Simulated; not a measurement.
# Neighbours in YbBi₂ClO₄, shell by shell

YbBi₂ClO₄ (space group P4/mmm, No. 123), a = 3.800 Å and c = 8.630 Å. Cell and atoms were relaxed with PBEsol with D3(BJ) dispersion.

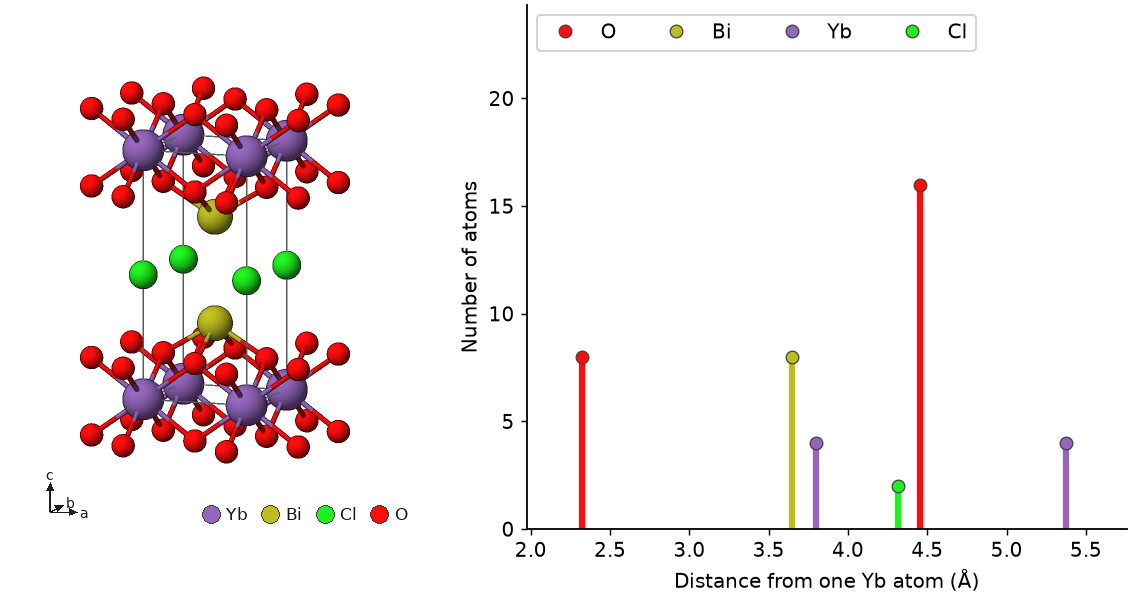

Counting outward from one Yb, the atoms come in shells: 8 O at 2.33 Å, 8 Bi at 3.65 Å, 4 Yb at 3.80 Å and 2 Cl at 4.32 Å. A pair distribution function has its peaks at these distances, each broadened by the atoms' motion. The nearest other Yb atoms lie 3.80 Å away, 1.63 times as far as the first shell.

| distance (Å) | element | atoms |
| --- | --- | --- |
| 2.326 | O | 8 |
| 3.649 | Bi | 8 |
| 3.800 | Yb | 4 |
| 4.315 | Cl | 2 |
| 4.455 | O | 16 |
| 5.373 | Yb | 4 |

Cost of the run (cell relaxation, PBEsol+D3(BJ), spin-polarised, YbBi2ClO4, 8 atoms, k-mesh 6×6×4, cutoff 420 eV): 48 s of wall time on 8 threads of Arm Neoverse V2, shared host.
